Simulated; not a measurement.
**H_i (bond centre, by F) in NaAsF6 (R-3), charge 0**

Wanted: the geometry of H_i (bond centre, by F) at charge 0 in NaAsF6 (R-3), and the states that it brings. We take a cell of 64 host atoms with 1 H put in.

Method: plane-wave PAW DFT, PBEsol; relaxation and single points of a defect supercell.

## Step 1: Set-up

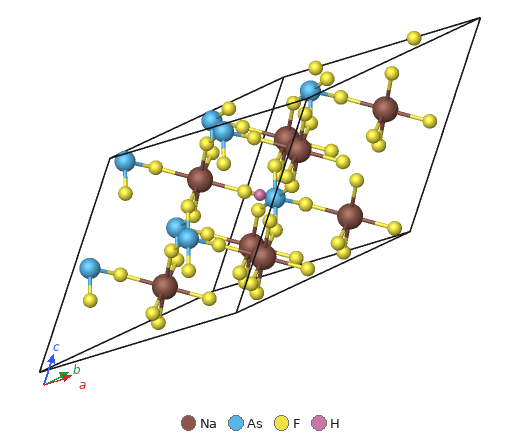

Start, viewed from a free direction; sodium brown, arsenic blue, fluorine yellow, hydrogen pink. Bonds to atoms that aren't drawn are left out. Some periodic images of atoms are drawn too.

The cell holds 65 atoms: 8 Na, 8 As, 48 F and 1 H. Cell: a = 11.316 Å, b = 11.316 Å, c = 11.316 Å, α = 56.8°, β = 56.8°, γ = 56.8°. It derives from NaAsF6 (space group R-3). Nearest the centre at fractional (0.481, 0.413, 0.552): H65 at 0.00 Å, F12 at 0.85 Å, As58 at 0.91 Å, F48 at 1.91 Å, F35 at 1.94 Å, F30 at 2.00 Å, F21 at 2.02 Å, F55 at 2.65 Å.

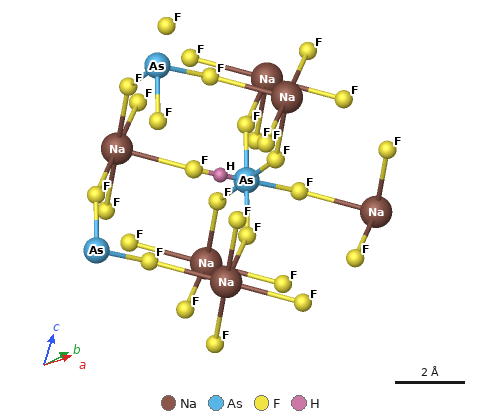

The atoms within 5 Å of the centre. Bonds to atoms that aren't drawn are left out.

As a file:

```xyz
65
Lattice="5.3804 3.1064 9.4577 -5.3804 3.1064 9.4577 0.0000 -6.2128 9.4577" Properties=species:S:1:pos:R:3 pbc="T T T"
Na    0.0000    0.0000    7.0933
As    0.0000    0.0000    0.0000
F    -1.8469   -0.3999    8.4471
F     0.5771    1.7994    8.4471
F     1.2698   -1.3995    8.4471
F     1.8469    0.3999    5.7396
F    -0.5771   -1.7994    5.7396
F    -1.2698    1.3995    5.7396
Na    0.0000   -3.1064   11.8222
As    0.0000   -3.1064    4.7289
F    -1.8469   -3.5063   13.1759
F     0.5771   -1.3070   13.1759
F     1.2698   -4.5059   13.1759
F     1.8469   -2.7065   10.4684
F    -0.5771   -4.9058   10.4684
F    -1.2698   -1.7069   10.4684
Na   -2.6902    1.5532   11.8222
As   -2.6902    1.5532    4.7289
F    -4.5371    1.1533   13.1759
F    -2.1131    3.3526   13.1759
F    -1.4205    0.1537   13.1759
F    -0.8433    1.9531   10.4684
F    -3.2674   -0.2462   10.4684
F    -3.9600    2.9527   10.4684
Na   -2.6902   -1.5532   16.5510
As   -2.6902   -1.5532    9.4577
F    -4.5371   -1.9531   17.9048
F    -2.1131    0.2462   17.9048
F    -1.4205   -2.9527   17.9048
F    -0.8433   -1.1533   15.1973
F    -3.2674   -3.3526   15.1973
F    -3.9600   -0.1537   15.1973
Na    2.6902    1.5532   11.8222
As    2.6902    1.5532    4.7289
F     0.8433    1.1533   13.1759
F     3.2674    3.3526   13.1759
F     3.9600    0.1537   13.1759
F     4.5371    1.9531   10.4684
F     2.1131   -0.2462   10.4684
F     1.4205    2.9527   10.4684
Na    2.6902   -1.5532   16.5510
As    2.6902   -1.5532    9.4577
F     0.8433   -1.9531   17.9048
F     3.2674    0.2462   17.9048
F     3.9600   -2.9527   17.9048
F     4.5371   -1.1533   15.1973
F     2.1131   -3.3526   15.1973
F     1.4205   -0.1537   15.1973
Na    0.0000    3.1064   16.5510
As    0.0000    3.1064    9.4577
F    -1.8469    2.7065   17.9048
F     0.5771    4.9058   17.9048
F     1.2698    1.7069   17.9048
F     1.8469    3.5063   15.1973
F    -0.5771    1.3070   15.1973
F    -1.2698    4.5059   15.1973
Na    0.0000    0.0000   21.2799
As    0.0000    0.0000   14.1866
F    -1.8469   -0.3999   22.6337
F     0.5771    1.7994   22.6337
F     1.2698   -1.3995   22.6337
F     1.8469    0.3999   19.9262
F    -0.5771   -1.7994   19.9262
F    -1.2698    1.3995   19.9262
H     0.3660   -0.6556   13.6801
```

Screening for the image-charge correction: ε∞ = 1.84, ε0 = (3.75, 3.75, 3.97), from a response run on this crystal (DFPT, PBEsol) at that run's own cell.

The cell's shortest repeat is 10.8 Å.

Spin is on, and the cell's moment is fixed at 1 μB.

## Step 2: Relaxing the atoms, PBEsol

Each atom starts 0.05 Å or so off its site in a random direction. Forces are taken at one point at (¼, ¼, ¼). The electron count is odd, so at least one spin is unpaired; this run locks the moment at 1 μB.

The input, q0_M1.relax/input.yaml:

```yaml
crystal:
  lattice:
    - [2.69022028, 1.5531994, 4.72887129]
    - [-2.69022028, 1.5531994, 4.72887129]
    - [0.0, -3.10639881, 4.72887129]
  atoms:
    - { symbol: Na, position: [0.5, 0.5, 0.5] }
    - { symbol: As, position: [0.0, 0.0, 0.0] }
    - { symbol: F, position: [0.20925156, 0.895778, 0.68124526] }
    - { symbol: F, position: [0.895778, 0.68124526, 0.20925156] }
    - { symbol: F, position: [0.68124526, 0.20925156, 0.895778] }
    - { symbol: F, position: [0.79074844, 0.104222, 0.31875474] }
    - { symbol: F, position: [0.104222, 0.31875474, 0.79074844] }
    - { symbol: F, position: [0.31875474, 0.79074844, 0.104222] }
  supercell: [2, 2, 2]
  defects:
    - { interstitial: { symbol: H, position: [0.480982, 0.412967, 0.552497] } }
basis:
  ecutwfc: 420
  xc_grid: 2
hamiltonian:
  xc: pbesol
kpoints:
  mp_grid: { grid: [1, 1, 1], shift: [0.25, 0.25, 0.25] }
magnetization:
  spin_polarized: true
  initial_magnetization: 1
  spin_locking: { lock_magnetization: hard }
scf:
  occupations: { method: fixed }
  max_iter: 80
output:
  forces: true
  charged_corrections: { epsilon: 1.84, static_epsilon: [3.75, 3.75, 3.97] }
relax:
  f_tol: 0.02
  max_steps: 80
  random_displacement: { amplitude: 0.05, seed: 6585 }
checkpoint:
  write: "../q0_M1.relax.run"
  compress: false
  write_wavefunctions: true
  write_every: 100000
```

On the command line:

```sh
> dft run input.yaml --threads 4 --pin off --max-ram 7536MiB --backend cpu --events-out ev --progress --plain --runs-dir out
```

Numbers of over 12 decimals in the logs are rounded to 6 here.

The program printed:

```text
[... repeated set-up lines and file paths are left out, and long positions are rounded to six places ...]
Engine: dft, x86_64-unknown-linux-gnu
Pseudopotentials: kind: paw
Pseudopotential: Na, paw, valence charge 9, recommended cutoff 420 eV (normal), Na.paw
Pseudopotential: As, paw, valence charge 15, recommended cutoff 420 eV (normal), As.paw
Pseudopotential: F, paw, valence charge 7, recommended cutoff 420 eV (normal), F.paw
Pseudopotential: H, paw, valence charge 1, recommended cutoff 420 eV (normal), H.paw
Functional definition: PBEsol
  exchange = pbesol_x
  correlation = pbesol_c
Crystal: 65 atoms, lattice volume = 948.449 Å³
Basis set: ecut = 420 eV, 18487 PW (Γ), exchange–correlation on 160×160×160 points (8 copies of the dense FFT grid, shifted against one another)
Bands: 330, of which v1, the nominal top of the filled ones, is band 265 counted from 1 (264 counted from 0)
Symmetry: 1 space group operations
k-points: 1
Non-local potential: Na, projectors of the file, l = 0: 3, l = 1: 2, l = 2: 1
Non-local potential: As, projectors of the file, l = 0: 2, l = 1: 2, l = 2: 3, l = 3: 1
Non-local potential: F, projectors of the file, l = 0: 2, l = 1: 2, l = 2: 1
Non-local potential: H, projectors of the file, l = 0: 2, l = 1: 1
PAW form: soft (Blöchl's): semilocal exchange-correlation on the pseudo side does not see the compensation charge
PAW frozen core: Na, regenerated for the run's functional, and the local potential with it (the file was generated under x = pbe(κ = 0.804, μ = 0.219515), c = pbe(β = 0.066725))
PAW frozen core: As, regenerated for the run's functional, and the local potential with it (the file was generated under x = pbe(κ = 0.804, μ = 0.219515), c = pbe(β = 0.066725))
PAW frozen core: F, regenerated for the run's functional, and the local potential with it (the file was generated under x = pbe(κ = 0.804, μ = 0.219515), c = pbe(β = 0.066725))
PAW one-centre angular grid: Na, 110 points (default); XC on 64 Gauss nodes
PAW one-centre angular grid: As, 590 points (default); XC on 64 Gauss nodes
PAW one-centre angular grid: F, 110 points (default); XC on 64 Gauss nodes
PAW one-centre angular grid: H, 110 points (default); XC on 64 Gauss nodes
Initial density: superposition of atomic densities (chi_scale 0.1, normalization cell, long waves kept (reshape's long-wave potential 0.10 eV rms))
Starting moments: Σ|m| = 1 μB on 65 of 65 sites
Initial wavefunctions: pseudopotential atomic-orbital guess
Functional: x = pbesol(κ = 0.804, μ = 0.123457), c = pbesol(β = 0.046)
SCF iter   1: F=—  HF=-88773.407509 eV  |F-HF|=—  |Δ(HF+E_count)|=         —  Δρ=5.04e-2 (↑4.92e-2 ↓5.04e-2)  dr2=5.64e1  dr2_m=4.49e-1  M=1.000 μB ∫|m|=1.093 μB  β_m=0.30  ethr=3.10e-3  ⟨swp⟩=4.0  Hψ=2138  notcnv=0  defer=122
preconditioner: auto → Resta (q_TF=auto, 2.475 Å⁻¹)  ε∞=2.8  [insulator: Δε(μ)=2.226 eV  Ē_g=17.675 eV  n_scr=258 (ndim 8)  ℏωp=23.6 eV  f_vac=0.246  ε∞_Penn≈2.8]
spin=Collinear: Resta preconditioning applied to the charge; magnetization (m = ρ↑ − ρ↓) channel mixes plain (no charge-response kernel on spin).
SCF iter   2: F=—  HF=-88757.169941 eV  |F-HF|=—  |Δ(HF+E_count)|=    1.62e1  Δρ=3.19e-2 (↑3.11e-2 ↓3.19e-2)  dr2=2.47e1  dr2_m=2.24e-1  M=1.000 μB ∫|m|=1.084 μB  β_m=0.54  ethr=3.10e-3  ⟨swp⟩=2.5  Hψ=1253  notcnv=0  defer=116
SCF iter   3: F=—  HF=-88745.082966 eV  |F-HF|=—  |Δ(HF+E_count)|=    1.21e1  Δρ=7.63e-3 (↑7.39e-3 ↓7.63e-3)  dr2=2.22e0  dr2_m=7.71e-3  M=1.000 μB ∫|m|=1.079 μB  β_m=0.61  ethr=3.10e-3  ⟨swp⟩=2.5  Hψ=1172  notcnv=0  defer=116
SCF iter   4: F=—  HF=-88744.038783 eV  |F-HF|=—  |Δ(HF+E_count)|=    1.04e0  Δρ=2.15e-3 (↑2.15e-3 ↓2.13e-3)  dr2=2.60e-1  dr2_m=2.76e-4  M=1.000 μB ∫|m|=1.079 μB  β_m=0.69  ethr=4.20e-4  ⟨swp⟩=2.5  Hψ=1183  notcnv=0  defer=126
SCF iter   5: F=—  HF=-88743.987232 eV  |F-HF|=—  |Δ(HF+E_count)|=   5.16e-2  Δρ=9.21e-4 (↑8.97e-4 ↓9.21e-4)  dr2=2.84e-2  dr2_m=8.72e-5  M=1.000 μB ∫|m|=1.080 μB  β_m=0.81  ethr=4.92e-5  ⟨swp⟩=3.0  Hψ=1188  notcnv=0  defer=127
SCF iter   6: F=—  HF=-88743.998170 eV  |F-HF|=—  |Δ(HF+E_count)|=   1.09e-2  Δρ=7.50e-4 (↑7.50e-4 ↓7.31e-4)  dr2=1.26e-2  dr2_m=6.06e-5  M=1.000 μB ∫|m|=1.080 μB  β_m=0.69  ethr=5.37e-6  ⟨swp⟩=3.0  Hψ=984  notcnv=0  defer=127
SCF iter   7: F=—  HF=-88743.996644 eV  |F-HF|=—  |Δ(HF+E_count)|=   1.53e-3  Δρ=1.10e-4 (↑1.10e-4 ↓1.08e-4)  dr2=4.20e-4  dr2_m=6.86e-7  M=1.000 μB ∫|m|=1.080 μB  β_m=0.81  ethr=2.38e-6  ⟨swp⟩=3.0  Hψ=1065  notcnv=0  defer=127
SCF iter   8: F=—  HF=-88743.997528 eV  |F-HF|=—  |Δ(HF+E_count)|=   8.84e-4  Δρ=5.94e-5 (↑5.94e-5 ↓5.91e-5)  dr2=9.01e-5  dr2_m=1.13e-7  M=1.000 μB ∫|m|=1.080 μB  β_m=0.75  ethr=7.94e-8  ⟨swp⟩=2.0  Hψ=1116  notcnv=0  defer=119
SCF iter   9: F=—  HF=-88743.997577 eV  |F-HF|=—  |Δ(HF+E_count)|=   4.87e-5  Δρ=2.63e-5 (↑2.63e-5 ↓2.62e-5)  dr2=1.72e-5  dr2_m=2.30e-8  M=1.000 μB ∫|m|=1.080 μB  β_m=0.72  ethr=1.70e-8  ⟨swp⟩=2.0  Hψ=1057  notcnv=0  defer=119
SCF iter  10: F=-88743.997593 eV  HF=-88743.997590 eV  |F-HF|=3.74e-6  |Δ(HF+E_count)|=   1.28e-5  Δρ=5.78e-6 (↑5.78e-6 ↓5.61e-6)  dr2=1.25e-6  dr2_m=2.65e-9  M=1.000 μB ∫|m|=1.080 μB  ethr=1.89e-9  ⟨swp⟩=3.0  Hψ=1680  notcnv=0
SCF 1 converged in 10 iterations: F = -88743.997593 eV  dr2 = 1.25e-6
  greatest PAW one-centre occupation: 1.000 electrons in one spin orbital (limit 2), on the As atom at site 1 (counted from 0), in its partial waves of l = 2
relax step   1: F+E_penalty+E_count = -88743.99759345 eV  Δ(F+E_penalty+E_count) = +0.000e0 eV  max|allowed force component| = 5.744e1 eV/Å  Δτ_max = 0.0000 Å  (10 SCF iters, dr2 threshold 1.00e-5 eV, accepted)
[... the SCF cycles and remarks between the steps are left out from here to the last step ...]
relax step   2: F+E_penalty+E_count = -88759.28987735 eV  Δ(F+E_penalty+E_count) = -1.529e1 eV  max|allowed force component| = 1.830e1 eV/Å  Δτ_max = 0.1943 Å  (6 SCF iters, dr2 threshold 1.00e-4 eV, accepted)
relax step   3: F+E_penalty+E_count = -88764.00978489 eV  Δ(F+E_penalty+E_count) = -4.720e0 eV  max|allowed force component| = 6.537e0 eV/Å  Δτ_max = 0.1997 Å  (6 SCF iters, dr2 threshold 1.00e-4 eV, accepted)
relax step   4: F+E_penalty+E_count = -88765.55742932 eV  Δ(F+E_penalty+E_count) = -1.548e0 eV  max|allowed force component| = 2.625e0 eV/Å  Δτ_max = 0.1961 Å  (6 SCF iters, dr2 threshold 1.00e-4 eV, accepted)
relax step   5: F+E_penalty+E_count = -88766.06379617 eV  Δ(F+E_penalty+E_count) = -5.064e-1 eV  max|allowed force component| = 2.095e0 eV/Å  Δτ_max = 0.1975 Å  (6 SCF iters, dr2 threshold 1.00e-4 eV, accepted)
[...]
relax step  12: F+E_penalty+E_count = -88766.72755687 eV  Δ(F+E_penalty+E_count) = -1.114e-1 eV  max|allowed force component| = 1.620e0 eV/Å  Δτ_max = 0.1962 Å  (6 SCF iters, dr2 threshold 1.00e-4 eV, accepted)
relax step  13: F+E_penalty+E_count = -88766.81434509 eV  Δ(F+E_penalty+E_count) = -8.679e-2 eV  max|allowed force component| = 1.329e0 eV/Å  Δτ_max = 0.1945 Å  (6 SCF iters, dr2 threshold 1.00e-4 eV, accepted)
relax step  14: F+E_penalty+E_count = -88766.85839750 eV  Δ(F+E_penalty+E_count) = -4.405e-2 eV  max|allowed force component| = 2.786e-1 eV/Å  Δτ_max = 0.2000 Å  (6 SCF iters, dr2 threshold 1.00e-4 eV, accepted)
relax step  15: F+E_penalty+E_count = -88766.87777701 eV  Δ(F+E_penalty+E_count) = -1.938e-2 eV  max|allowed force component| = 2.032e-1 eV/Å  Δτ_max = 0.0785 Å  (7 SCF iters, dr2 threshold 4.85e-6 eV, accepted)
relax step  16: F+E_penalty+E_count = -88766.88338487 eV  Δ(F+E_penalty+E_count) = -5.608e-3 eV  max|allowed force component| = 7.090e-2 eV/Å  Δτ_max = 0.0409 Å  (6 SCF iters, dr2 threshold 2.58e-6 eV, accepted)
relax step  17: F+E_penalty+E_count = -88766.88775776 eV  Δ(F+E_penalty+E_count) = -4.373e-3 eV  max|allowed force component| = 9.132e-2 eV/Å  Δτ_max = 0.0433 Å  (7 SCF iters, dr2 threshold 6.12e-7 eV, accepted)
relax step  18: F+E_penalty+E_count = -88766.88965031 eV  Δ(F+E_penalty+E_count) = -1.893e-3 eV  max|allowed force component| = 4.866e-2 eV/Å  Δτ_max = 0.0294 Å  (7 SCF iters, dr2 threshold 1.02e-6 eV, accepted)
relax step  19: F+E_penalty+E_count = -88766.88161667 eV  Δ(F+E_penalty+E_count) = +8.034e-3 eV  max|allowed force component| = 1.874e-1 eV/Å  Δτ_max = 0.0518 Å  (7 SCF iters, dr2 threshold 6.72e-7 eV, rejected (line search))
relax step  20: F+E_penalty+E_count = -88766.89038350 eV  Δ(F+E_penalty+E_count) = -7.332e-4 eV  max|allowed force component| = 3.188e-2 eV/Å  Δτ_max = 0.0259 Å  (8 SCF iters, accepted)
relax step  21: F+E_penalty+E_count = -88766.89066321 eV  Δ(F+E_penalty+E_count) = -2.797e-4 eV  max|allowed force component| = 4.797e-2 eV/Å  Δτ_max = 0.0119 Å  (7 SCF iters, accepted)
relax step  22: F+E_penalty+E_count = -88766.89054421 eV  Δ(F+E_penalty+E_count) = +1.190e-4 eV  max|allowed force component| = 2.522e-2 eV/Å  Δτ_max = 0.0144 Å  (5 SCF iters, dr2 threshold 9.88e-7 eV, rejected (line search))
relax step  23: F+E_penalty+E_count = -88766.89071947 eV  Δ(F+E_penalty+E_count) = -5.626e-5 eV  max|allowed force component| = 4.410e-2 eV/Å  Δτ_max = 0.0040 Å  (7 SCF iters, accepted)
relax step  24: F+E_penalty+E_count = -88766.89077241 eV  Δ(F+E_penalty+E_count) = -5.294e-5 eV  max|allowed force component| = 3.049e-3 eV/Å  Δτ_max = 0.0024 Å  (4 SCF iters, dr2 threshold 1.64e-6 eV, accepted)
iter 1 solved again at ethr=4.08e-11 eV; its pass at ethr=3.10e-3 eV (dr2=2.16e-7 eV) is discarded
SCF iter   1: F=—  HF=-88766.890772 eV  |F-HF|=—  |Δ(HF+E_count)|=         —  Δρ=3.07e-6 (↑2.90e-6 ↓3.07e-6)  dr2=2.16e-7  dr2_m=5.63e-9  M=1.000 μB ∫|m|=1.086 μB  β_m=0.30  ethr=4.08e-11  ⟨swp⟩=1.0  Hψ=1618  notcnv=0  defer=116
SCF iter   2: F=—  HF=-88766.890772 eV  |F-HF|=—  |Δ(HF+E_count)|=   1.01e-8  Δρ=2.06e-6 (↑2.03e-6 ↓2.06e-6)  dr2=1.14e-7  dr2_m=2.83e-9  M=1.000 μB ∫|m|=1.086 μB  β_m=0.63  ethr=4.08e-11  ⟨swp⟩=2.0  Hψ=819  notcnv=0  defer=116
SCF iter   3: F=-88766.890772 eV  HF=-88766.890772 eV  |F-HF|=1.18e-8  |Δ(HF+E_count)|=   2.83e-8  Δρ=1.02e-6 (↑8.28e-7 ↓1.02e-6)  dr2=2.23e-8  dr2_m=3.14e-10  M=1.000 μB ∫|m|=1.086 μB  ethr=1.89e-11  ⟨swp⟩=3.0  Hψ=1616  notcnv=0
SCF 25 converged in 3 iterations: F = -88766.890772 eV  dr2 = 2.23e-8
relax step  25: F+E_penalty+E_count = -88766.89077244 eV  Δ(F+E_penalty+E_count) = -2.535e-8 eV  max|allowed force component| = 3.000e-3 eV/Å  Δτ_max = 0.0000 Å  (3 SCF iters, accepted)
NSCF: frozen V_eff on 1 k-points
the band table was solved once a step of the walk had ended and its energy, with any forces and stress, was formed, with the checks that follow a solve (2693 applications of the Hamiltonian). They found nothing against the state; [...]
SCF converged after 3 iterations
Magnetization: 1.0000 μB (265.0000 up, 264.0000 down)
Absolute magnetization: 1.0604 μB (∫|ρ↑−ρ↓|, with the PAW one-centre terms)
Spin contamination: 0.0014 ħ² per cell (⟨S²⟩ above its minimum at these occupations)
Per-site moments (μB) at R_I (Å): [(9.568810903421404e-6, 0.945778), (1.7309810330832267e-5, 0.720767), (3.754777353945274e-5, 0.721515), [... 62 left out ...]
Free energy (F): -88766.890772 eV
Harris-Foulkes:  -88766.890772 eV  (|F-HF|=1.18e-8)
Internal energy: -88766.890772 eV  (E = F + TS)
E sigma→0 (E₀):  -88766.890772 eV
Fermi energy:    1.897487 (↑ 1.897487, ↓ -0.892228) eV
--- Per-component energies (eV) ---
  E_band       = -7511.966435
  E_kinetic    = 11696.046475
  E_local      = -67402.901508  (includes V_loc(G=0)·N_el)
  E_nonlocal   = -807.782625
  E_hartree    = 28310.310039
  E_xc         = -4687.285575
  E_vxc        = -5870.809550  (∫ρ·V_xc dr)
  E_paw        = -25744.177563  (= ΣΔE_a)
  E_vpaw       = -1747.235336  (= ΣTr[D̂ρ^β])
  E_aug_tail   = 0.096760  (compensation charges beyond the density's cutoff)
  E_ewald      = -30141.403001
  E_core_change = 10.206226  (= ΣΔE_core)
  E_smearing   = -0.000000  (= −TS)
  E_closure    = -0.000000  (closes the sum)
  Σ components = -88766.890772   (vs F -88766.890772, Δ=0.00e0)
--- Forces (eV/Å), atoms counted from 1 ---
  atom   1  Na    -0.00040542     0.00014742     0.00025394
  atom   2  As     0.00159172    -0.00098712    -0.00005567
  [... 6 atoms left out ...]
  atom   9  Na     0.00029369     0.00017387    -0.00081945
  [... 2 atoms left out ...]
  atom  12  F     -0.00088956    -0.00064679     0.00074968
  [... 8 atoms left out ...]
  atom  21  F     -0.00197183     0.00043852    -0.00157756
  [... 8 atoms left out ...]
  atom  30  F     -0.00005284     0.00051360     0.00128698
  [... 4 atoms left out ...]
  atom  35  F     -0.00018219     0.00041596     0.00016620
  [... 11 atoms left out ...]
  atom  47  F     -0.00036681     0.00103090     0.00024216
  atom  48  F      0.00034172     0.00085522     0.00227489
  [... 6 atoms left out ...]
  atom  55  F      0.00055417     0.00090366     0.00013482
  [... 2 atoms left out ...]
  atom  58  As     0.00099224    -0.00033712    -0.00022928
  [... 6 atoms left out ...]
  atom  65  H      0.00102264    -0.00189313    -0.00300176
  max |Σ_I F_I| component: 8.82e-5 eV/Å
--- Band table (eV) ---
  k-point 0 ↑: bands = ["-47.5039", "-47.4821", "-47.4574", "-47.4527", [... 322 left out ...] "13.6692", "13.7191", "13.7764", "13.8104"]
  k-point 0 ↓: bands = ["-47.5031", "-47.4821", "-47.4569", "-47.4525", [... 322 left out ...] "13.6732", "13.7286", "13.7897", "13.8215"]
--- Relaxed structure (25 steps of the walk, 23 accepted, 0 SCFs on fresh bases) ---
  F+E_penalty+E_count = -88766.89077244 eV   max|allowed force component| = 3.000e-3 eV/Å
  atoms:
    - { symbol: Na, position: [0.246740, 0.251894, 0.248240] }
    - { symbol: As, position: [-0.007092, 0.011059, -0.001765] }
    [... 6 atoms left out ...]
    - { symbol: Na, position: [0.251429, 0.232854, 0.761611] }
    [... 2 atoms left out ...]
    - { symbol: F, position: [0.492060, 0.231684, 0.633687] }
    [... 8 atoms left out ...]
    - { symbol: F, position: [0.330318, 0.662026, 0.425128] }
    [... 8 atoms left out ...]
    - { symbol: F, position: [0.381912, 0.566503, 0.663883] }
    [... 4 atoms left out ...]
    - { symbol: F, position: [0.593822, 0.470101, 0.324862] }
    [... 11 atoms left out ...]
    - { symbol: F, position: [0.553871, 0.157360, 0.895082] }
    - { symbol: F, position: [0.641209, 0.362353, 0.575740] }
    [... 6 atoms left out ...]
    - { symbol: F, position: [0.574171, 0.652368, 0.405725] }
    [... 2 atoms left out ...]
    - { symbol: As, position: [0.485524, 0.525307, 0.490791] }
    [... 6 atoms left out ...]
    - { symbol: H, position: [0.567473, 0.253471, 0.628406] }
```

Elapsed: 8 min, on 4 threads of Intel Xeon Platinum 8175M at 2.50GHz (Skylake/Cascade Lake), shared host; peak memory 3.6 GiB; 31 min of CPU time.

[end of part 1 of 2]

[Logs are printed without paths, hosts, clocks, repeated set-up lines and the standing remarks that a program may print on its own settings, such as how far it seeks lower states.]

[Hosts, paths, dates, database ids (printed as entryN), source tags and the programs' standing remarks are cut or masked in the printed files.]

[A defect's name tells the site on which it was built; relaxed atoms can leave that site.]

[For some hosts the program warned that the k-mesh of the response run may be too coarse for force constants and the static dielectric constant; such warnings are not shown here.]
